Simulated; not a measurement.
**Single-point calculation of Cd2SeS**

System: Cd2SeS (P3m1, 4 atoms in the cell).
Method: DFT PBE, scalar-relativistic, plane waves, PAW, no spin polarisation.

The structure derives from a Materials Project entry. Figures and captions count atoms from 1; the log counts them from 0 in places.

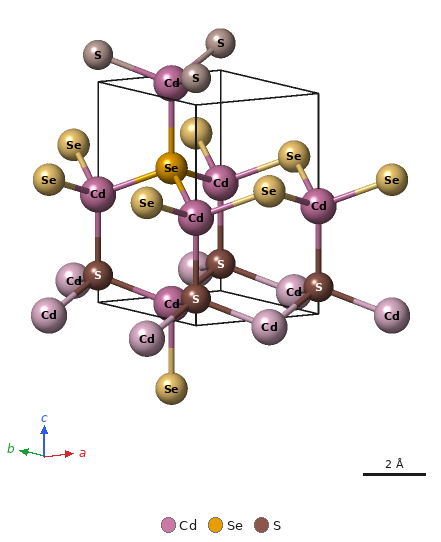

The structure as given in the input (ball-and-stick view of the cell of the calculation, seen at an oblique angle; neighbours outside the cell are drawn fainter).

The input:
```yaml
crystal:
  lattice:
    - [4.2467259015, 0.0, 0.0]
    - [-2.1233629507, 3.6777725136, 0.0]
    - [0.0, 0.0, 7.5116087746]
  atoms:
    - { symbol: Cd, position: [0.0, 0.0, 0.4891501312] }
    - { symbol: Cd, position: [0.3333333333, 0.6666666667, 0.0104637576] }
    - { symbol: Se, position: [0.3333333333, 0.6666666667, 0.6263678731] }
    - { symbol: S, position: [0.0, 0.0, 0.122017238] }
basis:
  ecutwfc: 420
kpoints:
  mp_grid: { grid: [9, 9, 4] }
hamiltonian:
  xc: pbe
  pseudopotentials: { kind: paw }
scf:
  occupations: { method: gaussian, width: 0.05 }
output:
  forces: true
  stress: true
  eigenvalues: true
  write_density: true
  write_potential: true
  elf: true
  volumetric_format: npy
```

Command:
```bash
dft run input.yaml --threads 1 --pin off --max-ram 2048MiB --backend cpu --events-out ev --progress --plain --runs-dir out
```

What the program printed:
```
Engine: dft, aarch64-unknown-linux-gnu
Pseudopotentials: kind: paw
Pseudopotential: Cd, paw, valence charge 20, recommended cutoff 420 eV (normal), Cd.paw
Pseudopotential: Se, paw, valence charge 16, recommended cutoff 420 eV (normal), Se.paw
Pseudopotential: S, paw, valence charge 6, recommended cutoff 420 eV (normal), S.paw
Functional definition: PBE
  parameter kappa = 0.804
  parameter beta = 0.06672455060314922
  exchange = pbe_x(kappa = kappa, mu = beta*pi^2/3)
  correlation = pbe_c(beta = beta)
Crystal: 4 atoms, lattice volume = 117.320 Å³
Basis set: ecut = 420 eV, 2287 PW (Γ), exchange–correlation on 60×60×108 points (8 copies of the dense FFT grid, shifted against one another)
Bands: 38, of which v1, the nominal top of the filled ones, is band 31 counted from 1 (30 counted from 0)
Symmetry: 6 space group operations
Space group: P3m1 (ITA 156), of the structure as read, at distance tolerance 4.9e-5 Å
k-points: 43 of 324 (time reversal used)
Non-local potential: Cd, projectors of the file, l = 0: 3, l = 1: 2, l = 2: 2, l = 3: 1
Non-local potential: Se, projectors of the file, l = 0: 2, l = 1: 2, l = 2: 3, l = 3: 1
Non-local potential: S, projectors of the file, l = 0: 2, l = 1: 2, l = 2: 2
PAW form: soft (Blöchl's): semilocal exchange-correlation on the pseudo side does not see the compensation charge
PAW one-centre angular grid: Cd, 590 points (default); XC on 64 Gauss nodes
PAW one-centre angular grid: Se, 590 points (default); XC on 64 Gauss nodes
PAW one-centre angular grid: S, 110 points (default); XC on 64 Gauss nodes
Initial density: superposition of atomic densities (neutral atoms: chi_scale 0, normalization atom), corrected by the library's trained network
Initial wavefunctions: pseudopotential atomic-orbital guess
Functional: x = pbe(κ = 0.804, μ = 0.2195149727645171), c = pbe(β = 0.06672455060314922)
SCF iter   1: F=—  HF=-22882.454125 eV  |F-HF|=—  |Δ(HF+E_count)|=         —  Δρ=8.99e-4  dr2=1.94e-3  ethr=1.77e-3  ⟨swp⟩=6.3  Hψ=6267  notcnv=0  defer=10
preconditioner: auto → Resta (q_TF=auto, 2.453 Å⁻¹)  ε∞=4.2  [insulator: Δε(μ)=0.422 eV  Ē_g=11.497 eV  σ=0.050 eV  W_gap=1.00  n_scr=34 (ndim 8)  ℏωp=20.6 eV  f_vac=0.199  D(μ)=0.00/eV (n_scr^D=0)  ε∞_Penn≈4.2]
SCF iter   2: F=—  HF=-22882.455119 eV  |F-HF|=—  |Δ(HF+E_count)|=   9.94e-4  Δρ=4.96e-4  dr2=5.17e-4  ethr=3.13e-6  ⟨swp⟩=2.0  Hψ=2752  notcnv=0  defer=31
SCF iter   3: F=—  HF=-22882.455163 eV  |F-HF|=—  |Δ(HF+E_count)|=   4.32e-5  Δρ=1.86e-4  dr2=4.00e-5  ethr=8.33e-7  ⟨swp⟩=2.0  Hψ=2484  notcnv=0  defer=31
SCF iter   4: F=—  HF=-22882.455085 eV  |F-HF|=—  |Δ(HF+E_count)|=   7.71e-5  Δρ=8.48e-5  dr2=9.63e-6  ethr=6.44e-8  ⟨swp⟩=2.0  Hψ=2521  notcnv=0  defer=31
SCF iter   5: F=—  HF=-22882.455096 eV  |F-HF|=—  |Δ(HF+E_count)|=   1.08e-5  Δρ=2.90e-5  dr2=1.71e-6  ethr=1.55e-8  ⟨swp⟩=2.0  Hψ=2300  notcnv=0  defer=31
SCF iter   6: F=—  HF=-22882.455097 eV  |F-HF|=—  |Δ(HF+E_count)|=   8.77e-7  Δρ=9.13e-6  dr2=1.34e-7  ethr=2.77e-9  ⟨swp⟩=2.0  Hψ=2521  notcnv=0  defer=31
SCF iter   7: F=-22882.455097 eV  HF=-22882.455097 eV  |F-HF|=1.76e-8  |Δ(HF+E_count)|=   2.27e-7  Δρ=3.93e-6  dr2=2.20e-8  ethr=1.61e-10  ⟨swp⟩=12.2  Hψ=11361  notcnv=0
SCF 1 converged in 7 iterations: F = -22882.455097 eV  dr2 = 2.20e-8
  greatest PAW one-centre occupation: 1.000 electrons in one spin orbital (limit 2), on the Cd atom at site 0 (counted from 0), in its partial waves of l = 0
```

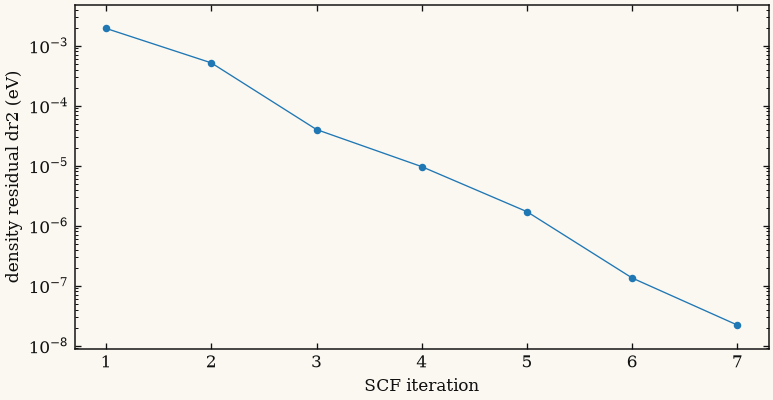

Convergence of the self-consistent field: density residual dr2 against the SCF iteration. The residual falls at every step.

```
SCF converged after 7 iterations
Free energy (F): -22882.455097 eV
Harris-Foulkes:  -22882.455097 eV  (|F-HF|=1.76e-8)
Internal energy: -22882.455097 eV  (E = F + TS)
E sigma→0 (E₀):  -22882.455097 eV
Fermi energy:    6.295884 eV
--- Per-component energies (eV) ---
  E_band       = -1468.828752
  E_kinetic    = 1231.696913
  E_local      = -11007.516837  (includes V_loc(G=0)·N_el)
  E_nonlocal   = -499.785244
  E_hartree    = 5150.392099
  E_xc         = -552.822224
  E_vxc        = -626.127446  (∫ρ·V_xc dr)
  E_paw        = -10679.124967  (= ΣΔE_a)
  E_vpaw       = -867.892476  (= ΣTr[D̂ρ^β])
  E_aug_tail   = -0.000571  (compensation charges beyond the density's cutoff)
  E_ewald      = -6525.294266
  E_smearing   = -0.000000  (= −TS)
  E_closure    = -0.000000  (closes the sum)
  Σ components = -22882.455097   (vs F -22882.455097, Δ=0.00e0)
--- Forces (eV/Å), atoms counted from 1 ---
  atom   1  Cd    -0.00000000    -0.00000000    -0.22183665
  atom   2  Cd     0.00000000     0.00000000    -0.19223458
  atom   3  Se     0.00000000     0.00000000     0.18172810
  atom   4  S     -0.00000000    -0.00000000     0.23235560
  max |Σ_I F_I| component: 1.25e-5 eV/Å
--- Stress (GPa, compression-positive) ---
       -0.269100       0.000000      -0.000000
        0.000000      -0.269100      -0.000000
       -0.000000      -0.000000      -4.903669
  P = ⅓ Tr σ = -1.8140 GPa (-18.140 kbar)
--- Band table (eV; the first three rows and the last of 43) ---
  k-point 0: bands = ["-95.5668", "-95.4363", "-56.6515", "-56.6291", "-56.6291", "-56.5063", "-56.5063", "-56.5030", "-40.4164", "-40.4122", "-40.4122", "-40.4001", "-40.4001", "-6.1163", "-5.8572", "-1.7904", "-1.7904", "-1.6736", "-1.6273", "-1.6273", "-1.4634", "-1.4634", "-1.3358", "-1.3358", "-1.2014", "2.0646", "5.2778", "5.2778", "5.5668", "6.0697", "6.0697", "6.5183", "8.5573", "11.6737", "12.2883", "12.2883", "12.6112", "13.1614"]
  k-point 1: bands = ["-95.5668", "-95.4363", "-56.6515", "-56.6291", "-56.6291", "-56.5063", "-56.5063", "-56.5030", "-40.4164", "-40.4122", "-40.4122", "-40.4001", "-40.4001", "-6.0790", "-5.8950", "-1.7896", "-1.7896", "-1.6371", "-1.6300", "-1.6300", "-1.4606", "-1.4606", "-1.3370", "-1.3370", "-1.3070", "2.4459", "4.6137", "5.3111", "5.3111", "6.0286", "6.0286", "7.3947", "8.5562", "11.4188", "12.1677", "12.3616", "12.3616", "12.9819"]
  k-point 2: bands = ["-95.5668", "-95.4363", "-56.6514", "-56.6291", "-56.6291", "-56.5063", "-56.5063", "-56.5030", "-40.4164", "-40.4122", "-40.4122", "-40.4001", "-40.4001", "-5.9980", "-5.9764", "-1.7888", "-1.7888", "-1.6326", "-1.6326", "-1.5570", "-1.4578", "-1.4578", "-1.4504", "-1.3382", "-1.3382", "3.3164", "3.4817", "5.3484", "5.3484", "5.9835", "5.9835", "8.0940", "8.4566", "11.2548", "11.6570", "12.5168", "12.5168", "12.7297"]
  k-point 42: bands = ["-95.5667", "-95.4363", "-56.6514", "-56.6293", "-56.6293", "-56.5065", "-56.5064", "-56.5030", "-40.4163", "-40.4123", "-40.4122", "-40.4001", "-40.4001", "-5.7152", "-5.7049", "-1.6564", "-1.5765", "-1.5410", "-1.5355", "-1.4786", "-1.4136", "-1.3676", "-1.3611", "-1.0122", "-0.9847", "2.1443", "2.3693", "3.5614", "3.9594", "4.6449", "4.9292", "9.4212", "9.4636", "11.4060", "11.7862", "11.8264", "12.7493", "14.7092"]
```

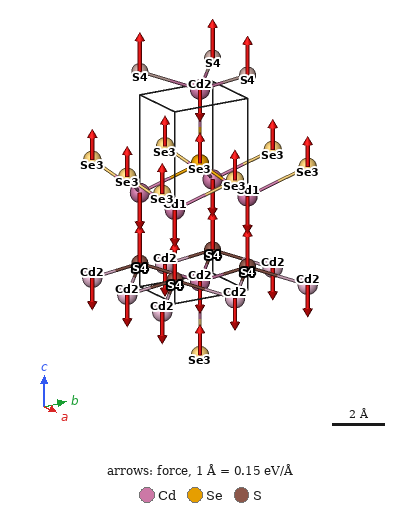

Forces on the atoms as red arrows (ball-and-stick view of the cell of the calculation, seen slightly off an axis; neighbours outside the cell are drawn fainter; atoms are numbered from 1 in the order of the input). The largest act on S4 (0.23 eV/Å); Cd1 (0.22 eV/Å); Cd2 (0.19 eV/Å); Se3 (0.18 eV/Å). The geometry is not a stationary point of this energy.

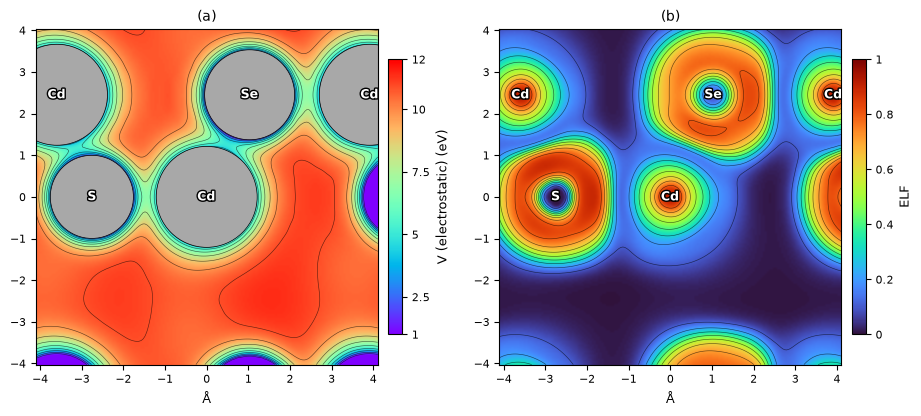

(a) electrostatic potential (local pseudopotential plus Hartree) felt by an electron; (b) electron localisation function on the (110) plane of the conventional cell. Grey discs, where drawn, cover atomic cores. Atoms in the plane: Cd, Se and S. Cd–S (2.59 Å): the ELF peaks at about 0.90 in the valence shell of S, 0.8 Å from its nucleus, and drops to about 0.15 between the two atoms. Cd–Se (2.66 Å): the ELF peaks at about 0.80 in the valence shell of Se, 0.9 Å from its nucleus, and drops to about 0.15 between the two atoms. Cd–S (2.76 Å): the ELF peaks at about 0.90 in the valence shell of S, 0.9 Å from its nucleus, and drops to about 0.15 between the two atoms. Cd–Se (2.89 Å): the ELF peaks at about 0.85 in the valence shell of Se, 0.9 Å from its nucleus, and drops to about 0.15 between the two atoms. The strong features right at Cd lie inside the PAW spheres (semicore, d or f shells) and say nothing about bonding. Outside the cores the potential energy rises away from the atoms and is highest about 2.5 Å from the nearest atoms; outside the discs it spans about 10 eV, and its zero is arbitrary. In a PAW calculation such maps are meaningful between the atoms, not at the nuclei.

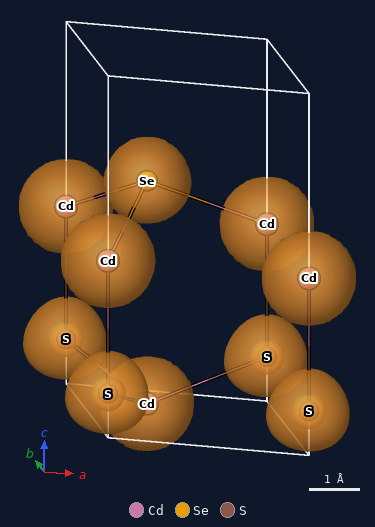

Isosurface of the valence charge density (pseudo) at 0.8 e/Å³ (orange), seen slightly off an axis. Sticks mark near contacts. The outline is the cell set on symmetry axes. At this value the density breaks into separate islands; it holds about 75 % of the electrons treated as valence (semicore included). It is pinched off along the Cd–S (2.59 Å), Cd–Se (2.66 Å), Cd–S (2.76 Å) and Cd–Se (2.89 Å) contacts. On the grid the lowest density along these lines, outside the cores, is 0.37 e/Å³ (Cd–S, 2.59 Å), 0.36 e/Å³ (Cd–Se, 2.66 Å), 0.27 e/Å³ (Cd–S, 2.76 Å) and 0.24 e/Å³ (Cd–Se, 2.89 Å).

Key numbers:

| quantity | value |
| --- | --- |
| outcome | converged |
| space group (tolerance 0.01 Å) | P3m1 (156) |
| electrons treated | 62 |
| free energy | −22882.4551 eV |
| Fermi energy | 6.296 eV |
| gap on the k-point mesh | 0.45 eV |
| pressure | −1.81 GPa |
| largest force (length of the vector) | 0.232 eV/Å |
| hardware | 1 thread of Arm Neoverse N1, 98 GiB of memory available, shared host |
| wall time | 42 s |
| peak memory | 0.42 GiB |
